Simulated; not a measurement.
Single-point calculation, with input and output: YbAl₄Mo₂

- system: YbAl₄Mo₂ (I4/mmm, 7 atoms in the cell)
- method: DFT PBE, scalar-relativistic, plane waves, PAW, no spin polarisation

The structure derives from a Materials Project entry. Figures and captions count atoms from 1; the log counts them from 0 in places.

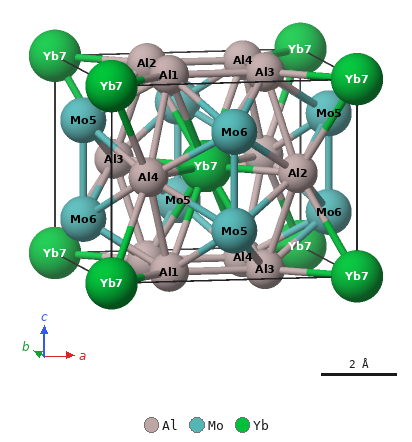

Fig. 1: The structure (ball-and-stick view of the cell 2 times as large as that of the calculation, set on its symmetry axes, seen slightly off an axis; atoms are numbered from 1 in the order of the input). An atom can appear more than once, as a periodic image. Near neighbours in the periodic cell (some may lie outside the picture): Al has 4 Al at 2.66 to 2.88 Å, 4 Mo at 2.80 Å and 3 Yb at 2.92 to 3.27 Å; Mo has 8 Al at 2.80 Å and 2 Mo at 2.68 Å; Yb has 12 Al at 2.92 to 3.27 Å.

## Input
```yaml
crystal:
  lattice:
    - [-3.39641996, 3.39641996, 2.67953405]
    - [3.39641996, -3.39641996, 2.67953405]
    - [3.39641996, 3.39641996, -2.67953405]
  atoms:
    - { symbol: Al, position: [0.3044315, 0.3044315, 0.608863] }
    - { symbol: Al, position: [0.6955685, 0.3044315, 0.0] }
    - { symbol: Al, position: [0.3044315, 0.6955685, 0.0] }
    - { symbol: Al, position: [0.6955685, 0.6955685, 0.391137] }
    - { symbol: Mo, position: [0.25, 0.75, 0.5] }
    - { symbol: Mo, position: [0.75, 0.25, 0.5] }
    - { symbol: Yb, position: [0.0, 0.0, 0.0] }
basis:
  ecutwfc: 420
kpoints:
  mp_grid: { grid: [4, 4, 4] }
hamiltonian:
  xc: pbe
scf:
  occupations: { method: gaussian, width: 0.1 }
output:
  forces: true
  stress: true
  eigenvalues: true
```

Launched with:
```bash
dft run input.yaml --threads 8 --pin off --max-ram 14336MiB --backend cpu --events-out ev --progress --plain --runs-dir out
```

## What the program printed
```
Engine: dft, x86_64-unknown-linux-gnu
Pseudopotentials: kind: paw
Pseudopotential: Al, paw, valence charge 3, recommended cutoff 420 eV (normal), Al.paw
Pseudopotential: Mo, paw, valence charge 14, recommended cutoff 420 eV (normal), Mo.paw
Pseudopotential: Yb, paw, valence charge 24, recommended cutoff 420 eV (normal), Yb.paw
Functional definition: PBE
  parameter kappa = 0.804
  parameter beta = 0.06672455060314922
  exchange = pbe_x(kappa = kappa, mu = beta*pi^2/3)
  correlation = pbe_c(beta = beta)
Crystal: 7 atoms, lattice volume = 123.641 Å³
Basis set: ecut = 420 eV, 2429 PW (Γ), exchange–correlation on 80×80×80 points (8 copies of the dense FFT grid, shifted against one another)
Bands: 39, of which v1, the nominal top of the filled ones, is band 32 counted from 1 (31 counted from 0)
Symmetry: 16 space group operations
Space group: I4/mmm (ITA 139), of the structure as read, at distance tolerance 5.0e-5 Å
k-points: 13 of 64
Non-local potential: Al, projectors of the file, l = 0: 2, l = 1: 2, l = 2: 1
Non-local potential: Mo, projectors of the file, l = 0: 3, l = 1: 2, l = 2: 2, l = 3: 1
Non-local potential: Yb, projectors of the file, l = 0: 3, l = 1: 2, l = 2: 2, l = 3: 3
PAW form: soft (Blöchl's): semilocal exchange-correlation on the pseudo side does not see the compensation charge
PAW one-centre angular grid: Al, 110 points (default); XC on 64 Gauss nodes
PAW one-centre angular grid: Mo, 590 points (default); XC on 64 Gauss nodes
PAW one-centre angular grid: Yb, 590 points (default); XC on 64 Gauss nodes
Initial density: superposition of atomic densities (neutral atoms: chi_scale 0, normalization atom), corrected by the library's trained network
Initial wavefunctions: pseudopotential atomic-orbital guess
Functional: x = pbe(κ = 0.804, μ = 0.2195149727645171), c = pbe(β = 0.06672455060314922)
SCF iter   1: F=—  HF=-25859.291262 eV  |F-HF|=—  |Δ(HF+E_count)|=         —  Δρ=1.44e-2  dr2=2.50e-1  ethr=1.77e-3  ⟨swp⟩=7.3  Hψ=2232  notcnv=0
preconditioner: auto → Kerker (q_TF=auto, 2.445 Å⁻¹)  [metal: Δε(μ)=0.076 eV  Ē_g=3.951 eV  σ=0.100 eV  W_gap=0.39  n_scr=34 (ndim 8)  ℏωp=21.1 eV  f_vac=0.000  D(μ)=2.07/eV (n_scr^D=12)]
SCF iter   2: F=—  HF=-25859.278319 eV  |F-HF|=—  |Δ(HF+E_count)|=   1.29e-2  Δρ=2.51e-3  dr2=5.53e-3  ethr=3.91e-4  ⟨swp⟩=1.9  Hψ=723  notcnv=0
SCF iter   3: F=—  HF=-25859.276016 eV  |F-HF|=—  |Δ(HF+E_count)|=   2.30e-3  Δρ=1.01e-3  dr2=9.30e-4  ethr=8.64e-6  ⟨swp⟩=1.9  Hψ=804  notcnv=0
SCF iter   4: F=—  HF=-25859.275904 eV  |F-HF|=—  |Δ(HF+E_count)|=   1.12e-4  Δρ=5.04e-4  dr2=2.81e-4  ethr=1.45e-6  ⟨swp⟩=2.2  Hψ=852  notcnv=0
SCF iter   5: F=—  HF=-25859.275975 eV  |F-HF|=—  |Δ(HF+E_count)|=   7.10e-5  Δρ=4.18e-4  dr2=1.10e-4  ethr=4.39e-7  ⟨swp⟩=2.0  Hψ=881  notcnv=0
SCF iter   6: F=—  HF=-25859.275901 eV  |F-HF|=—  |Δ(HF+E_count)|=   7.47e-5  Δρ=1.34e-4  dr2=2.15e-5  ethr=1.72e-7  ⟨swp⟩=2.0  Hψ=871  notcnv=0
SCF iter   7: F=—  HF=-25859.275878 eV  |F-HF|=—  |Δ(HF+E_count)|=   2.24e-5  Δρ=5.61e-5  dr2=4.48e-6  ethr=3.36e-8  ⟨swp⟩=2.0  Hψ=815  notcnv=0
SCF iter   8: F=—  HF=-25859.275878 eV  |F-HF|=—  |Δ(HF+E_count)|=   2.58e-7  Δρ=8.15e-6  dr2=1.21e-7  ethr=7.00e-9  ⟨swp⟩=1.5  Hψ=530  notcnv=0
SCF iter   9: F=—  HF=-25859.275878 eV  |F-HF|=—  |Δ(HF+E_count)|=   2.56e-8  Δρ=1.17e-5  dr2=2.13e-7  ethr=1.56e-10  ⟨swp⟩=10.3  Hψ=2738  notcnv=0
SCF iter  10: F=-25859.275878 eV  HF=-25859.275878 eV  |F-HF|=5.70e-8  |Δ(HF+E_count)|=   5.62e-9  Δρ=5.71e-6  dr2=4.37e-8  ethr=1.56e-10  ⟨swp⟩=3.5  Hψ=1766  notcnv=0
SCF 1 converged in 10 iterations: F = -25859.275878 eV  dr2 = 4.37e-8
  greatest PAW one-centre occupation: 0.998 electrons in one spin orbital (limit 2), on the Mo atom at site 5 (counted from 0), in its partial waves of l = 0
```

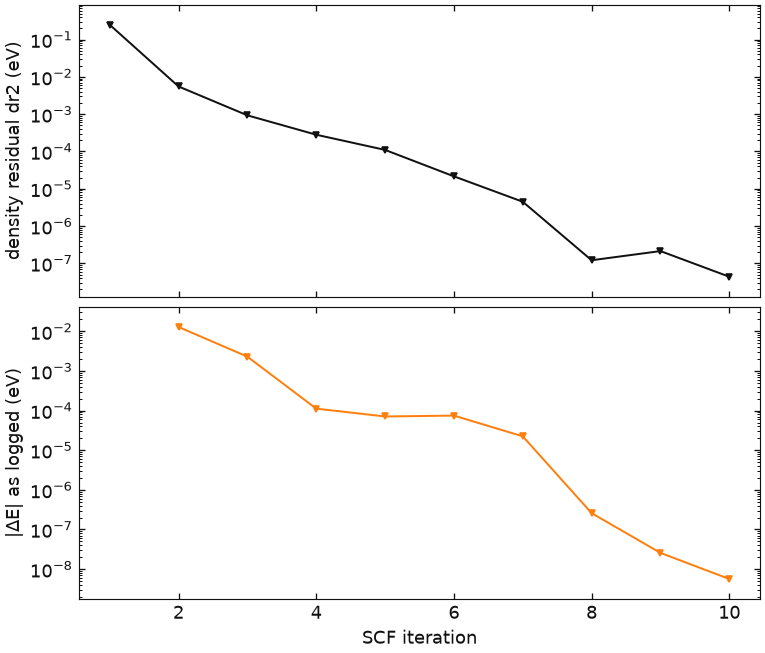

Fig. 2: Convergence of the self-consistent field: density residual dr2 and size of the energy change against the SCF iteration. The residual falls almost steadily, with no more than small rises.

```
SCF converged after 10 iterations
Free energy (F): -25859.275878 eV
Harris-Foulkes:  -25859.275878 eV  (|F-HF|=5.70e-8)
Internal energy: -25859.254607 eV  (E = F + TS)
E sigma→0 (E₀):  -25859.265242 eV
Entropy (-TS):   -0.021271 eV (-3.039 meV/atom)
Fermi energy:    12.168912 eV
--- Per-component energies (eV) ---
  E_band       = -203.745449
  E_kinetic    = 1333.483653
  E_local      = -9299.145799  (includes V_loc(G=0)·N_el)
  E_nonlocal   = 865.035451
  E_hartree    = 3926.482368
  E_xc         = -691.957345
  E_vxc        = -780.746814  (∫ρ·V_xc dr)
  E_paw        = -15619.736111  (= ΣΔE_a)
  E_vpaw       = -175.318815  (= ΣTr[D̂ρ^β])
  E_aug_tail   = 0.000081  (compensation charges beyond the density's cutoff)
  E_ewald      = -6373.416905
  E_smearing   = -0.021271  (= −TS)
  E_closure    = 0.000000  (closes the sum)
  Σ components = -25859.275878   (vs F -25859.275878, Δ=0.00e0)
--- Forces (eV/Å), atoms counted from 1 ---
  atom   1  Al    -0.02229767    -0.02229767     0.00000000
  atom   2  Al    -0.02229767     0.02229767     0.00000000
  atom   3  Al     0.02229767    -0.02229767     0.00000000
  atom   4  Al     0.02229767     0.02229767     0.00000000
  atom   5  Mo     0.00000000    -0.00000000     0.00000000
  atom   6  Mo     0.00000000     0.00000000     0.00000000
  atom   7  Yb     0.00000000     0.00000000     0.00000000
  max |Σ_I F_I| component: 1.56e-17 eV/Å
--- Stress (GPa, compression-positive) ---
       -2.728538       0.000000       0.000000
        0.000000      -2.728538       0.000000
        0.000000       0.000000      -2.096795
  P = ⅓ Tr σ = -2.5180 GPa (-25.180 kbar)
--- Band table (eV; the first three rows and the last of 13) ---
  k-point 0: bands = ["-48.4042", "-48.2670", "-38.9338", "-22.9739", "-22.5002", "-22.5002", "-22.3673", "-22.3673", "-21.8802", "-11.2685", "-11.2625", "-11.2625", "3.1618", "6.7764", "7.7329", "7.7329", "9.0554", "10.1525", "10.1551", "10.3440", "10.3440", "10.5431", "10.5431", "11.1422", "11.6849", "11.9022", "11.9022", "11.9069", "11.9090", "11.9308", "11.9308", "12.1983", "12.2436", "12.3929", "14.3341", "14.3341", "14.4720", "15.2772", "15.2772"]
  k-point 1: bands = ["-48.4042", "-48.2670", "-38.9338", "-22.9742", "-22.5019", "-22.5001", "-22.3674", "-22.3666", "-21.8802", "-11.2688", "-11.2663", "-11.2626", "3.6117", "6.2031", "7.7302", "8.0237", "8.9673", "9.4024", "9.5675", "10.0183", "10.3944", "10.7923", "10.9716", "11.3124", "11.6633", "11.8573", "11.8835", "11.9040", "11.9250", "11.9267", "11.9578", "12.0325", "12.1849", "13.5666", "13.9629", "14.3007", "14.3846", "15.1410", "15.3312"]
  k-point 2: bands = ["-48.4041", "-48.2670", "-38.9338", "-22.9745", "-22.5035", "-22.4999", "-22.3674", "-22.3659", "-21.8802", "-11.2701", "-11.2691", "-11.2628", "4.6541", "4.9780", "7.8102", "8.6113", "8.8954", "8.9241", "9.0029", "10.1934", "10.2867", "10.4458", "11.1756", "11.2422", "11.5082", "11.8688", "11.8978", "11.9167", "11.9195", "11.9416", "11.9808", "11.9967", "12.0944", "13.6108", "14.2793", "14.3235", "15.2011", "15.3680", "15.8792"]
  k-point 12: bands = ["-48.4040", "-48.2670", "-38.9338", "-22.9750", "-22.5035", "-22.5035", "-22.3660", "-22.3660", "-21.8803", "-11.2709", "-11.2678", "-11.2678", "5.7530", "6.2429", "6.2429", "7.1955", "8.4223", "9.1444", "9.1444", "9.3399", "10.0708", "10.0776", "10.7108", "11.8136", "11.8674", "11.8674", "11.9073", "11.9476", "11.9476", "11.9829", "12.4885", "12.4942", "12.5718", "13.5406", "13.5406", "14.2784", "14.2784", "15.5629", "15.5629"]
```

## Results in brief

| quantity | value |
| --- | --- |
| outcome | converged |
| space group (tolerance 0.01 Å) | I4/mmm (139) |
| electrons treated | 64 |
| free energy | −25859.2759 eV |
| Fermi energy | 12.169 eV |
| gap on the k-point mesh | none (metallic) |
| pressure | −2.52 GPa |
| largest force (length of the vector) | 0.032 eV/Å |
| hardware | 8 threads of Intel Xeon @ 2.50GHz (Skylake/Cascade Lake), 32 GiB of memory available, shared host |
| wall time | 1.6 s (CPU time 8.9 s) |
| peak memory | 0.65 GiB |
